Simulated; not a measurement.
# Valence photoemission of PbBi₂Te₂S₂: which shell makes which peak

PbBi₂Te₂S₂, trigonal, space group R3̄m (No. 166); a = 4.270 Å and c = 40.413 Å. Computed with PBEsol (a plane-wave cutoff of 420 eV and 6 × 6 × 6 k-points); the density of states was taken on 12 × 12 × 12 k-points. Each shell's density of states is weighted with its atomic cross section and its angular factor (linearly polarised light, analyser at 10°) and broadened (Gaussian of 0.45 eV, Lorentzian of 0.2 eV growing by 0.05 eV per eV of depth).

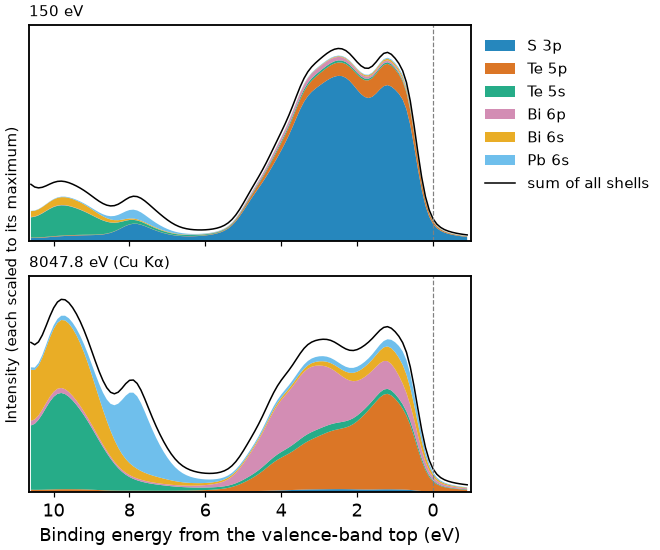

At 150 eV the plotted intensity is mainly S 3p (71 %). At 8047.8 eV the plotted intensity is a mix of Te 5p (24 %), Te 5s (18 %) and Bi 6p (18 %). The share of Te 5p grows the most on going to the higher photon energy. Between 150 and 8047.8 eV the cross section per electron falls by a factor of 84000 for S 3p and of 930 for Te 5p. Other strong lines lie outside the plot: Te 5s at 11.3 eV (with 8047.8 eV photons), S 3s at 12.0 eV (with 150 eV photons), Pb 5d at 16.6 eV and Bi 5d at 22.9 eV. Measured levels of such inner shells lie deeper. Spin–orbit coupling, left out here, splits the Pb 5d and Bi 5d lines.

The levels are Kohn–Sham ones, so measured peaks can lie elsewhere, and satellites and background are missing. Spin–orbit coupling is left out. It splits the 6p states of Bi and Pb by over 1 eV, so the real states there look different.

Cost of the run (SCF, bands and DOS, PBEsol, Bi2Te2PbS2, 7 atoms, k-mesh 6×6×6, cutoff 420 eV, dense mesh 12×12×12): 43 s of wall time on 4 threads of Intel Xeon Platinum 8259CL at 2.50GHz (Skylake/Cascade Lake), shared host.
